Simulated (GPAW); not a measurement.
# Optical spectrum of AgBr, level by level, part 2 of 2

Settings are changed, step by step, from a base run on AgBr. The cell comes from an older database entry, whose edges can differ from later determinations, mostly by under a per cent.

GPAW 26.7.0; DFT, PBE, plane-wave PAW (GPAW data sets), scalar-relativistic, RPA, optical limit.

So far, electronic dielectric constant ε∞, mean over x, y and z (by symmetry where fewer were run): step 4 (dielectric function, RPA) 5.76.

The database entry behind the starting cell differs from later determinations by our own check (about 0.6 % short of the room-temperature cell), so it need not match the best structure at ambient conditions.

## 8. Fewer bands

Transitions reach only as high as the empty bands summed, and the bands left out also lower the static response.

This step: DFT, PBE, plane-wave PAW (GPAW data sets), scalar-relativistic, RPA, optical limit (GPAW 26.7.0).

Contents of df.py:

```python
from gpaw.response.df import DielectricFunction

df = DielectricFunction('full.gpw', frequencies={'type': 'nonlinear', 'domega0': 0.03, 'omega2': 8},
                        ecut=50,
                        eta=0.2,
                        nbands=20,
                        txt='df.txt')
for direction in ['x']:
    df.get_dielectric_function(xc='RPA', direction=direction, filename=f'df_{direction}.csv')
```

The run is started by

```bash
OMP_NUM_THREADS=1 python df.py
```

Numbers of over 12 decimals in the logs are rounded to 6 here.

The log of the run:

```text
Using integrator: PointIntegrator
NonLinearFrequencyDescriptor(from 0.000 to 70.925 eV, 507 points)
Nonperiodic BCs:  [False False False]
Using integrator: PointIntegrator
NonLinearFrequencyDescriptor(from 0.000 to 70.925 eV, 507 points)
Nonperiodic BCs:  [False False False]

Calculating chi0 body with:
    Ground state adapter containing:
    Number of spins: 1
    Number of kpoints: 1000
    Number of irreducible kpoints: 47
    Number of completely occupied states: 12
    Number of partially occupied states: 12

    Linear response parametrization:
    q_c: [0.0, 0.0, 0.0]
[...]
Calculating chi0 optical extensions with:
    Ground state adapter containing:
    Number of spins: 1
    Number of kpoints: 1000
    Number of irreducible kpoints: 47
    Number of completely occupied states: 12
    Number of partially occupied states: 12

    Linear response parametrization:
    Number of frequency points: 507
    Planewave cutoff: 50.0
    Number of bands: 20
    Number of planewaves: 27
    Broadening (eta): 0.2
Integrating chi0 head and wings.

Symmetries of q_c:
    Direct symmetries (Uq -> q): 48
    Indirect symmetries (TUq -> q): 0
In total 48 allowed symmetries.

47 groups of equivalent kpoints. 95.3% reduction.

Integral kind: spectral function wings
```

The job ended after 5 s (1 thread of Arm Neoverse V1, shared host; peak memory 0.23 GiB).

This step gave:

```
electronic dielectric constant ε∞, mean over x, y and z (by symmetry where fewer were run) : 5.638
main peak of Im epsilon, first axis                                                        : 4.408 eV
```

The runs together. Table of Im ε by photon energy; read off at these points:

```
photon energy (eV)  base run  fewer bands
               0.0         0            0
               2.0     0.306        0.303
               4.0      7.40         7.32
               4.4      9.68         9.54
               6.0      3.95         3.89
               8.0      3.78         3.73
              10.0      2.75         2.80
              12.0      1.93            -
              14.0     0.911            -
              16.0     0.798            -
              18.0     0.710            -
              20.0     0.785            -
              22.0     0.523            -
              24.0     0.434            -
              26.0     0.370            -
              28.0     0.423            -
```

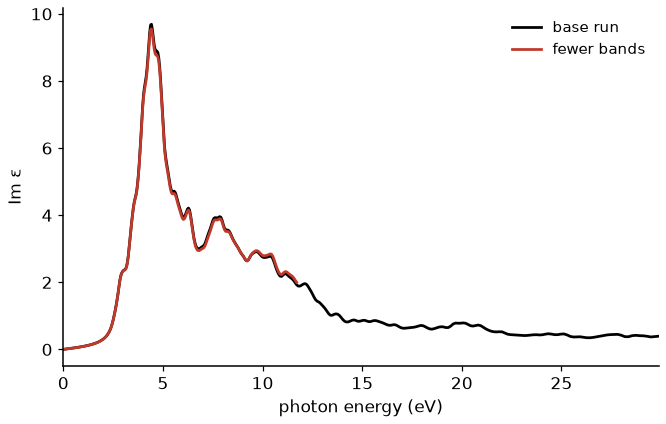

Im ε, plotted against photon energy.

ε∞ goes from 5.76 to 5.64 and the main peak stays at 4.41 eV, at about the same cost with the bands' step included (this step alone took 5 s, against 7.6 s).

## 9. Coarser mesh, 6×6×6

The spectrum is a sum over the zone, so the mesh is the first thing to converge.

This step: DFT, PBE, plane-wave PAW (GPAW data sets), scalar-relativistic, bands at fixed density (GPAW 26.7.0).

Contents of nscf.py:

```python
from ase.dft.bandgap import bandgap
from gpaw import GPAW, FermiDirac

calc = GPAW('gs.gpw').fixed_density(kpts={'size': (6, 6, 6), 'gamma': True}, nbands=43, convergence={'bands': 37},
                                    occupations=FermiDirac(0.001), txt='nscf.txt')
print('gap (eV)', bandgap(calc, output=None)[0])
print('direct gap (eV)', bandgap(calc, direct=True, output=None)[0])
print('top band over the Fermi level (eV)', min(calc.get_eigenvalues(kpt=k)[36] for k in range(len(calc.get_ibz_k_points()))) - calc.get_fermi_level())
calc.write('full.gpw', mode='all')
```

The run is started by

```bash
OMP_NUM_THREADS=1 python nscf.py
```

The log of the run:

```text
Diagonalizing LCAO Hamiltonian
Converting LCAO to pw mode
convergence criteria:
- Maximum integral of absolute [eigenst]ate change: 4e-08 eV^2 / valence electron
maximum number of iterations: 150

SCF iterations
|iter     |      energy | eigst |  dens |
|iter:   1||             | +3.35 |       |
|iter:   2||             | +1.88 |       |
|iter:   3||             | +0.86 |       |
[...]
|iter:  14||             | -7.13 |       |
|iter:  15||             | -7.38 |       |
|iter:  16||             | -7.65c|       |
SCF steps: 16
  __  _  _
 | _ |_)|_||  |
 |__||  | ||/\| - 26.7.0

Versions:
  Python: 3.12.14
  ASE:    3.29.0
  Numpy:  2.5.5
  Scipy:  1.18.1
  Libxc:  7.0.0

Input parameters:
  mode=PW(ecut=450.000000),
  convergence={'bands': 37},
  gpts=array([20, 20, 20]),
  kpts=MonkhorstPack(size=(6, 6, 6), gamma=True),
  maxiter=150,
  nbands=43,
  occupations=Occupations(name='fermi-dirac', width=0.001, fixmagmom=False),
  parallel={},
  xc=XC(name='PBE')

--- standard output ---
gap (eV) 0.654655
direct gap (eV) 2.614624
top band over the Fermi level (eV) 31.970427
```

Wall time 17 s (1 thread); peak memory 0.15 GiB.

Against step 3 (now k-mesh 6×6×6), the gap on the k-mesh stays at 0.65 eV.

## 10. Dielectric function on the coarser mesh, 6×6×6

This step: DFT, PBE, plane-wave PAW (GPAW data sets), scalar-relativistic, RPA, optical limit (GPAW 26.7.0).

df.py: that of step 8 with these lines changed.

```diff
@@ -5,3 +5,3 @@
                         eta=0.2,
-                        nbands=20,
+                        nbands=37,
                         txt='df.txt')
```

The run is started by

```bash
OMP_NUM_THREADS=1 python df.py
```

The log of the run:

```text
Using integrator: PointIntegrator
NonLinearFrequencyDescriptor(from 0.000 to 92.916 eV, 534 points)
Nonperiodic BCs:  [False False False]
Using integrator: PointIntegrator
NonLinearFrequencyDescriptor(from 0.000 to 92.916 eV, 534 points)
Nonperiodic BCs:  [False False False]

Calculating chi0 body with:
    Ground state adapter containing:
    Number of spins: 1
    Number of kpoints: 216
    Number of irreducible kpoints: 16
    Number of completely occupied states: 12
    Number of partially occupied states: 12

    Linear response parametrization:
    q_c: [0.0, 0.0, 0.0]
[...]
Calculating chi0 optical extensions with:
    Ground state adapter containing:
    Number of spins: 1
    Number of kpoints: 216
    Number of irreducible kpoints: 16
    Number of completely occupied states: 12
    Number of partially occupied states: 12

    Linear response parametrization:
    Number of frequency points: 534
    Planewave cutoff: 50.0
    Number of bands: 37
    Number of planewaves: 27
    Broadening (eta): 0.2
Integrating chi0 head and wings.

Symmetries of q_c:
    Direct symmetries (Uq -> q): 48
    Indirect symmetries (TUq -> q): 0
In total 48 allowed symmetries.

16 groups of equivalent kpoints. 92.592593% reduction.

Integral kind: spectral function wings
```

Run time: 4.4 s. Hardware: 1 thread; peak memory 0.23 GiB.

Numbers from this step:

```
electronic dielectric constant ε∞, mean over x, y and z (by symmetry where fewer were run) : 5.915
centre of weight of the strongest loss peak in the window                                  : 18.73 eV
```

The sum runs over mesh points 0.32 Å⁻¹ apart with no interpolation, so peaks are partly noise of the mesh, and static values can be far off.

The Im ε has structure finer than the step of the table below, so its rows give means over 2 eV, whole bins alone (the curve runs from 0 to 29.9 eV). Peaks (eV: height): base run 4.4: 9.69; dielectric function on the coarser mesh, 6×6×6 4.7: 9.95, 7.0: 5.14.

The runs together. Table of Im ε by photon energy; means over each step:

```
photon energy (eV)  base run  dielectric function on the coarser mesh, 6×6×6
                 2     0.632                                           0.736
                 4      6.39                                            6.78
                 6      4.23                                            3.94
                 8      3.47                                            3.57
                10      2.68                                            2.72
                12      1.87                                            1.85
                14     0.963                                           0.976
                16     0.782                                           0.752
                18     0.654                                           0.642
                20     0.726                                           0.733
                22     0.507                                           0.506
                24     0.438                                           0.420
                26     0.383                                           0.447
                28     0.417                                           0.358
```

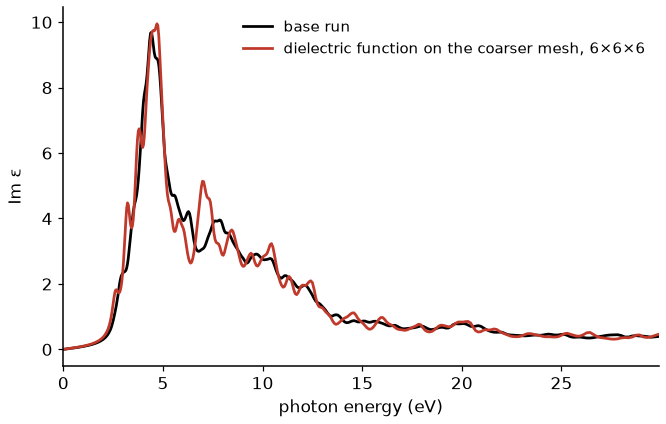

Im ε against photon energy.

ε∞ goes from 5.76 to 5.91, in 42 % of the base run's time with the bands' step included (this step alone took 4.4 s, against 7.6 s).

## 11. The ladder

Times include the step that made the bands; memory is that of the last step alone.

Times are for 1 thread of Arm Neoverse V1, shared host. Results by setting:

```
no.                                                               run  electronic dielectric constant ε∞, mean over x, y and z (by symmetry where fewer were run)  time  memory (GiB)
  1                                          dielectric function, RPA                                                                                       5.762  50 s          0.24
  2                                         local-field cutoff, 20 eV                                                                                       5.762  51 s          0.22
  3                            bootstrap kernel with scissors of 2 eV                                                                                       5.290  51 s          0.24
  4                                                       ALDA kernel                                                                                       5.868  54 s          0.51
  5                                                       fewer bands                                                                                       5.638  48 s          0.23
  6  dielectric function on the coarser mesh, 6×6×6 (k not converged)                                                                                       5.915  21 s          0.23
```

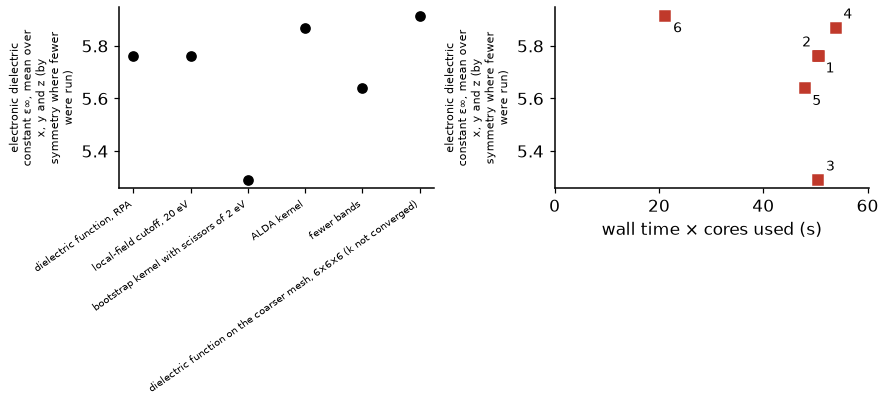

The series as plots; the last panel sets the first result against cost, with the runs numbered as in the table.

## 12. What came out

```
electronic dielectric constant ε∞, mean over x, y and z (by symmetry where fewer were run) (RPA) : 5.76
main peak of Im epsilon, first axis                                                              : 4.41 eV
```

**Reading.** ε∞ moves most in “bootstrap kernel with scissors of 2 eV” (-8 %), “dielectric function on the coarser mesh, 6×6×6” (+3 %) and “fewer bands” (-2 %). It changes by under 1 % in “local-field cutoff, 20 eV”. On the mesh the gap is 0.65 eV and the least direct gap 2.61 eV, so on this mesh the band edges lie at different points. Across the runs of step 11 the electronic dielectric constant ε∞, mean over x, y and z (by symmetry where fewer were run) runs from 5.29 (bootstrap kernel with scissors of 2 eV) to 5.91 (dielectric function on the coarser mesh, 6×6×6 (k not converged)), while the wall time spans a factor of 2.5. In the base spectrum excitons and phonon-assisted transitions are missing; PBE gaps are as a rule too small, which pulls the onset down and ε∞ up. Long-range and bootstrap kernels model the attraction of electron and hole only roughly. The sum runs over mesh points, so small or evenly spaced maxima can still be ripples of the mesh. In this version of GPAW the matrix elements of the optical limit are incomplete, which can lower ε − 1 by up to a tenth where first-row anions or d states rule, and shift it by more in d metals.

[Machine, clock and banner lines and Python warnings are left out of the logs.]

[Logs are printed without paths, hosts, clocks, repeated set-up lines and the standing remarks that a program may print on its own settings, such as how far it seeks lower states.]

[Hosts, paths, dates, database ids (printed as entryN), source tags and the programs' standing remarks are cut or masked in the printed files.]
